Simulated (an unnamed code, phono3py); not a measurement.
# AlAs: how well the lattice conducts heat

AlAs (space group F4̄3m, No. 216), with a = 5.629 Å. LDA force constants from the unnamed code, conductivity by phono3py, at the computed lattice constants; third-order terms from a 3 × 3 × 3 supercell, between atoms up to 4.8 Å apart, 19 × 19 × 19 phonon wavevectors.

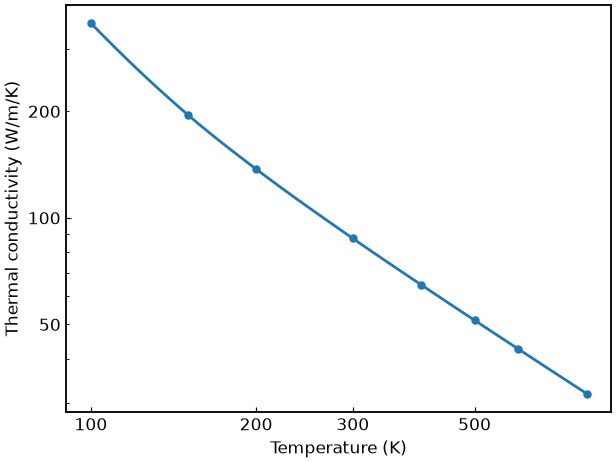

At 300 K the lattice conducts 87 W/m/K. From 300 K up the conductivity falls as T to the power −1.03, close to the 1/T that scattering between three phonons gives. Three-phonon scattering is included in the relaxation-time approximation, which counts normal processes as resistive and so tends to lie low. Four-phonon processes, which would lower the values, aren't included, nor are surfaces and defects, which limit real samples at low temperature.

What the underlying runs cost (LDA, AlAs, 2 atoms in the unit cell, third-order supercell 3×3×3, dense mesh 19×19×19), all on 8 threads of Arm Neoverse V1, shared host:

| program | run | k-mesh | cutoff | q-mesh | supercell | wall time |
| --- | --- | --- | --- | --- | --- | --- |
| unnamed code | finite-displacement phonons and thermal conductivity | 6×6×6 | 420 eV | 6×6×6 | – | 57 min |
| phono3py | three-phonon scattering from given force constants | – | – | – | 6×6×6 | 27 s |
